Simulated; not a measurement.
# Single-point calculation, with input and output: O

- system: O (C2/m, 2 atoms in the cell)
- method: DFT PBE, scalar-relativistic, plane waves, PAW, spin-polarised

The structure derives from an entry of the Crystallography Open Database. It belongs to a series of runs on one base structure; here: as before, with the keys of group occ set back to the reference's. Figures and captions count atoms from 1; the log counts them from 0 in places.

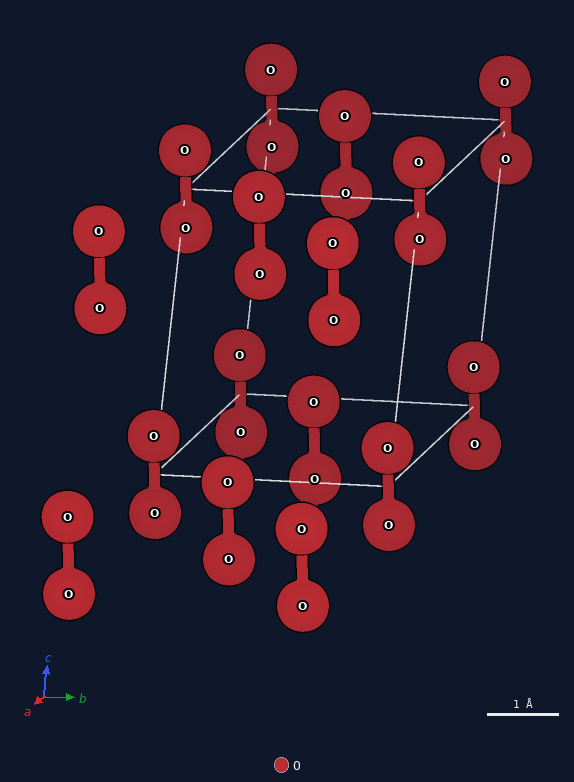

The structure (ball-and-stick view of the cell 2 times as large as that of the calculation, set on its symmetry axes, repeated 2 × 1 × 1, seen slightly off an axis). Near neighbours in the crystal (not all of them lie inside the picture): O has 1 O at 1.15 Å.

Input file
```yaml
crystal:
  lattice:
    - [2.7015, -1.7145, 0.0]
    - [2.7015, 1.7145, 0.0]
    - [-1.96499, 0.0, 3.74799]
  atoms:
    - { symbol: O, position: [0.064, 0.064, 0.153] }
    - { symbol: O, position: [0.936, 0.936, 0.847], spin: 0.5 }
basis:
  ecutwfc: 500
kpoints:
  mp_grid: { grid: [6, 6, 4] }
hamiltonian:
  xc: pbe
scf:
  occupations: { method: gaussian, width: 0.1 }
  lower_state_search: "off"
  max_iter: 58
output:
  forces: true
  stress: true
  eigenvalues: true
  populations: true
magnetization:
  spin_polarized: true
  magnetic_field: 10
```

Hardware: 1 thread of an x86-64 CPU, shared host.

Run as:
```bash
dft run input.yaml --threads 1 --pin off --max-ram 1331MiB --backend cpu --events-out ev --progress --plain --runs-dir out
```

Log
```
Engine: dft, x86_64-unknown-linux-gnu
Pseudopotentials: kind: paw
Pseudopotential: O, paw, valence charge 6, recommended cutoff 420 eV (normal), O.paw
Functional definition: PBE
  parameter kappa = 0.804
  parameter beta = 0.06672455060314922
  exchange = pbe_x(kappa = kappa, mu = beta*pi^2/3)
  correlation = pbe_c(beta = beta)
Crystal: 2 atoms, lattice volume = 34.719 Å³
Basis set: ecut = 500 eV, 891 PW (Γ), exchange–correlation on 48×48×64 points (8 copies of the dense FFT grid, shifted against one another)
Bands: 11, of which v1, the nominal top of the filled ones, is band 6 counted from 1 (5 counted from 0)
Symmetry: 2 space group operations
Space group: Cm (ITA 8), of the structure as read, at distance tolerance 3.3e-5 Å
Magnetic group: BNS 8.32 (UNI 39), of the structure as read, at distance tolerance 3.3e-5 Å
k-points: 47 of 144 (time reversal used)
Non-local potential: O, projectors of the file, l = 0: 2, l = 1: 2, l = 2: 1
PAW form: soft (Blöchl's): semilocal exchange-correlation on the pseudo side does not see the compensation charge
PAW one-centre angular grid: O, 110 points (default); XC on 64 Gauss nodes
Initial density: superposition of atomic densities (chi_scale 0.1, normalization cell)
Starting moments: Σ|m| = 0.5 μB on 1 of 2 sites
Magnetic field: 10 T along the axis of the moments, on the spin alone (0.5788 meV per μB along it)
Initial wavefunctions: pseudopotential atomic-orbital guess
Functional: x = pbe(κ = 0.804, μ = 0.2195149727645171), c = pbe(β = 0.06672455060314922)
SCF iter   1: F=—  HF=-1129.299585 eV  |F-HF|=—  |Δ(HF+E_count)|=         —  Δρ=5.11e-2 (↑5.11e-2 ↓2.97e-2)  dr2=6.43e-1  dr2_m=2.15e-1  M=0.823 μB ∫|m|=0.825 μB  β_m=1.00  ethr=3.10e-3  ⟨swp⟩=4.6  Hψ=5773  notcnv=0
preconditioner: auto → none  [metal: Δε(μ)=0.003 eV  Ē_g=17.088 eV  σ=0.100 eV  W_gap=0.02  n_scr=6 (ndim 8)  ℏωp=19.9 eV  f_vac=0.186  D(μ)=5.19/eV (n_scr^D=84)  sad-step TF]
SCF iter   2: F=—  HF=-1129.333495 eV  |F-HF|=—  |Δ(HF+E_count)|=   3.39e-2  Δρ=5.65e-2 (↑5.65e-2 ↓3.48e-2)  dr2=3.25e-1  dr2_m=5.41e-1  M=1.659 μB ∫|m|=1.666 μB  β_m=1.00  ethr=3.10e-3  ⟨swp⟩=2.5  Hψ=2414  notcnv=0  defer=14
SCF iter   3: F=—  HF=-1129.450276 eV  |F-HF|=—  |Δ(HF+E_count)|=   1.17e-1  Δρ=2.03e-2 (↑1.72e-2 ↓2.03e-2)  dr2=1.71e-2  dr2_m=1.04e-1  M=1.998 μB ∫|m|=2.019 μB  β_m=1.00  ethr=2.71e-3  ⟨swp⟩=2.1  Hψ=1958  notcnv=0  defer=14
SCF iter   4: F=—  HF=-1129.546775 eV  |F-HF|=—  |Δ(HF+E_count)|=   9.65e-2  Δρ=4.16e-3 (↑3.47e-3 ↓4.16e-3)  dr2=5.98e-3  dr2_m=1.79e-3  M=2.000 μB ∫|m|=2.030 μB  β_m=1.00  ethr=1.42e-4  ⟨swp⟩=2.0  Hψ=2473  notcnv=0  defer=67
SCF iter   5: F=—  HF=-1129.635761 eV  |F-HF|=—  |Δ(HF+E_count)|=   8.90e-2  Δρ=1.68e-3 (↑1.68e-3 ↓4.80e-4)  dr2=9.94e-4  dr2_m=1.83e-4  M=2.000 μB ∫|m|=2.033 μB  β_m=0.30  ethr=4.99e-5  ⟨swp⟩=2.0  Hψ=1994  notcnv=0  defer=67
Mixer restart at iter 5: flushing history
spin-set hold released at iteration 5 (site moments contracting): the magnetisation degrees of freedom join the quasi-Newton model from the next iteration; the mixer history was flushed
SCF iter   6: F=—  HF=-1129.686023 eV  |F-HF|=—  |Δ(HF+E_count)|=   5.03e-2  Δρ=1.23e-3 (↑1.23e-3 ↓5.81e-4)  dr2=3.32e-4  dr2_m=1.83e-4  M=2.000 μB ∫|m|=2.034 μB  β_m=0.65  ethr=8.29e-6  ⟨swp⟩=2.0  Hψ=1649  notcnv=0  defer=67
SCF iter   7: F=—  HF=-1129.738044 eV  |F-HF|=—  |Δ(HF+E_count)|=   5.20e-2  Δρ=9.21e-4 (↑8.52e-4 ↓9.21e-4)  dr2=7.01e-4  dr2_m=5.75e-5  M=2.000 μB ∫|m|=2.036 μB  β_m=0.56  ethr=2.77e-6  ⟨swp⟩=2.8  Hψ=2105  notcnv=0  defer=67
SCF iter   8: F=—  HF=-1129.737931 eV  |F-HF|=—  |Δ(HF+E_count)|=   1.14e-4  Δρ=7.52e-4 (↑2.80e-4 ↓7.52e-4)  dr2=1.83e-4  dr2_m=5.69e-5  M=2.000 μB ∫|m|=2.036 μB  β_m=0.52  ethr=2.77e-6  ⟨swp⟩=2.3  Hψ=1968  notcnv=0  defer=66
SCF iter   9: F=—  HF=-1129.737904 eV  |F-HF|=—  |Δ(HF+E_count)|=   2.70e-5  Δρ=2.96e-4 (↑1.07e-4 ↓2.96e-4)  dr2=1.86e-5  dr2_m=1.12e-5  M=2.000 μB ∫|m|=2.036 μB  β_m=0.70  ethr=1.53e-6  ⟨swp⟩=1.1  Hψ=990  notcnv=0  defer=66
SCF iter  10: F=—  HF=-1129.737894 eV  |F-HF|=—  |Δ(HF+E_count)|=   1.01e-5  Δρ=8.26e-5 (↑4.79e-5 ↓8.26e-5)  dr2=1.93e-6  dr2_m=9.34e-7  M=2.000 μB ∫|m|=2.036 μB  β_m=0.66  ethr=1.55e-7  ⟨swp⟩=1.7  Hψ=1263  notcnv=0  defer=66
iter 11 did not close the SCF: its close was put off for a magnetic moment that had not settled (scf_convergence_deferred on its scf_iter line)
SCF iter  11: F=-1129.737894 eV  HF=-1129.737894 eV  |F-HF|=1.85e-8  |Δ(HF+E_count)|=   1.77e-7  Δρ=1.54e-5 (↑6.25e-6 ↓1.54e-5)  dr2=3.27e-8  dr2_m=3.33e-8  M=2.000 μB ∫|m|=2.036 μB  β_m=0.83  ethr=8.33e-10  ⟨swp⟩=4.8  Hψ=4463  notcnv=0
SCF iter  12: F=-1129.737894 eV  HF=-1129.737894 eV  |F-HF|=2.43e-10  |Δ(HF+E_count)|=   4.70e-9  Δρ=1.36e-6 (↑1.12e-6 ↓1.36e-6)  dr2=4.78e-10  dr2_m=2.95e-10  M=2.000 μB ∫|m|=2.036 μB  ethr=2.73e-10  ⟨swp⟩=1.5  Hψ=2935  notcnv=0
SCF 1 converged in 12 iterations: F = -1129.737894 eV  dr2 = 4.78e-10
  greatest PAW one-centre occupation: 0.889 electrons in one spin orbital (limit 2), on the O atom at site 1 (counted from 0), in its partial waves of l = 0
```

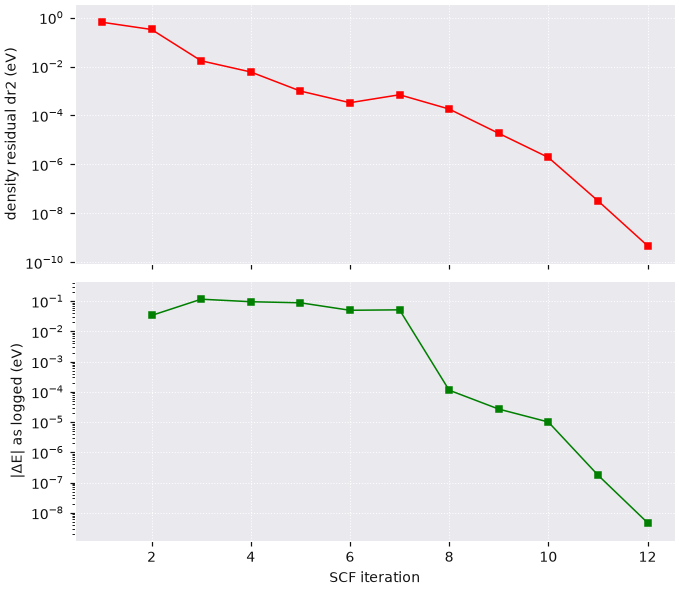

Convergence of the self-consistent field: density residual dr2 and size of the energy change against the SCF iteration. The residual comes down, with one marked jump up, by a factor of about 2, at step 7.

```
SCF converged after 12 iterations
Magnetization: 2.0000 μB (7.0000 up, 5.0000 down)
Absolute magnetization: 2.0377 μB (∫|ρ↑−ρ↓|, with the PAW one-centre terms)
Spin contamination: 0.0041 ħ² per cell (⟨S²⟩ above its minimum at these occupations)
Per-site moments (μB) at R_I (Å): [(0.508135030368718, 0.4745540673616512), (0.5081356445292151, 0.4745540673616512)]
Free energy (F): -1129.737894 eV
Harris-Foulkes:  -1129.737894 eV  (|F-HF|=2.43e-10)
Internal energy: -1129.737894 eV  (E = F + TS)
E sigma→0 (E₀):  -1129.737894 eV
Fermi energy:    0.126242 eV
--- Per-component energies (eV) ---
  E_band       = -131.505918
  E_kinetic    = 345.017221
  E_local      = -1056.353413  (includes V_loc(G=0)·N_el)
  E_nonlocal   = 99.371165
  E_hartree    = 367.423172
  E_xc         = -143.473813
  E_vxc        = -182.656234  (∫ρ·V_xc dr)
  E_paw        = -316.261199  (= ΣΔE_a)
  E_vpaw       = -71.731584  (= ΣTr[D̂ρ^β])
  E_aug_tail   = 0.001965  (compensation charges beyond the density's cutoff)
  E_zeeman     = -0.001158  (= −μ_B·B·M)
  E_ewald      = -425.461835
  E_smearing   = -0.000000  (= −TS)
  E_closure    = -0.000000  (closes the sum)
  Σ components = -1129.737894   (vs F -1129.737894, Δ=0.00e0)
--- Forces (eV/Å), atoms counted from 1 ---
  atom   1  O      0.48612912     0.00000000     5.94391460
  atom   2  O     -0.48612693    -0.00000000    -5.94388501
  max |Σ_I F_I| component: 2.96e-5 eV/Å
--- Stress (GPa, compression-positive) ---
        1.996552       0.000000       2.585275
        0.000000       1.349295       0.000000
        2.585275       0.000000      32.366148
  P = ⅓ Tr σ = 11.9040 GPa (119.040 kbar)
--- Band table (eV; the first three rows and the last of 94) ---
  k-point 0 ↑: bands = ["-28.8100", "-14.5208", "-8.8173", "-8.2470", "-8.1681", "-0.5838", "-0.4555", "5.9466", "12.2791", "12.3940", "15.1885"]
  k-point 1 ↑: bands = ["-28.8004", "-14.7311", "-8.3998", "-8.2758", "-8.1780", "-0.4906", "-0.4222", "6.0146", "9.2802", "12.7436", "16.3624"]
  k-point 2 ↑: bands = ["-28.7907", "-14.9217", "-8.3043", "-8.1925", "-7.9830", "-0.3968", "-0.3886", "6.6839", "6.9874", "13.1582", "15.9366"]
  k-point 46 ↓: bands = ["-27.5610", "-12.5741", "-7.4315", "-7.2877", "-6.6099", "1.2884", "1.4466", "9.9986", "10.3937", "13.1417", "15.6484"]
--- Löwdin populations: 2 sites ---
  site symbol       q [e]    m [muB]
     0      O      5.9373     0.9944
     1      O      5.9373     0.9944
  spilling = 0.010450 (of n_electrons = 12.000000)
```

File populations.tsv
```
# site	symbol	l	j	q_up	q_dn
# orbitals = lowdin
# n_electrons = 12.000000
# spilling = 0.010450
0	O	0_2S	-	0.882815	0.871336
0	O	1_2P	-	2.583052	1.600092
1	O	0_2S	-	0.882815	0.871336
1	O	1_2P	-	2.583053	1.600097
```

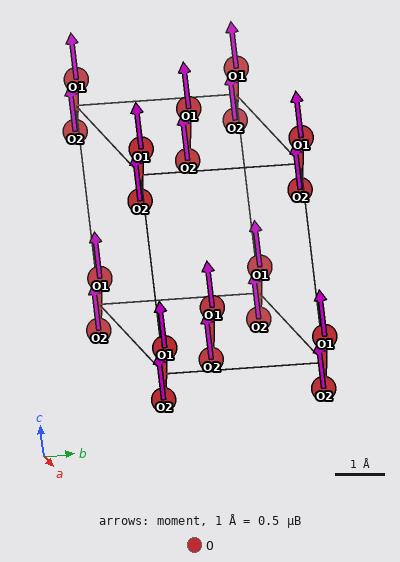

Magnetic moments of the sites as pink arrows (ball-and-stick view of the cell 2 times as large as that of the calculation, set on its symmetry axes, seen slightly off an axis; atoms are numbered from 1 in the order of the input); small moments hardly show. The run is collinear, so the axis drawn is arbitrary. Site moments: O1, O2 (0.51 μB). They are counted near the atoms and needn't add up to the moment of the cell.

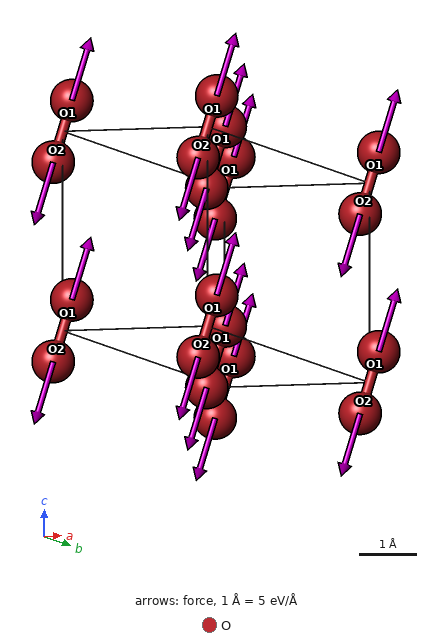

Forces on the atoms as pink arrows (ball-and-stick view of the cell 2 times as large as that of the calculation, set on its symmetry axes, seen at an oblique angle; atoms are numbered from 1 in the order of the input). The largest act on O1, O2 (5.96 eV/Å). The geometry is not a stationary point of this energy.

Results in brief

- outcome: converged
- space group (tolerance 0.01 Å): C2/m (12)
- electrons treated: 12
- free energy: −1129.7379 eV
- Fermi energy: 0.126 eV
- gap on the k-point mesh: 1.02 eV
- net moment of the cell: 2.00 μB
- integrated absolute moment: 2.04 μB
- pressure: 11.90 GPa
- largest force (length of the vector): 5.964 eV/Å
- wall time: 12 s
- peak memory: 0.33 GiB
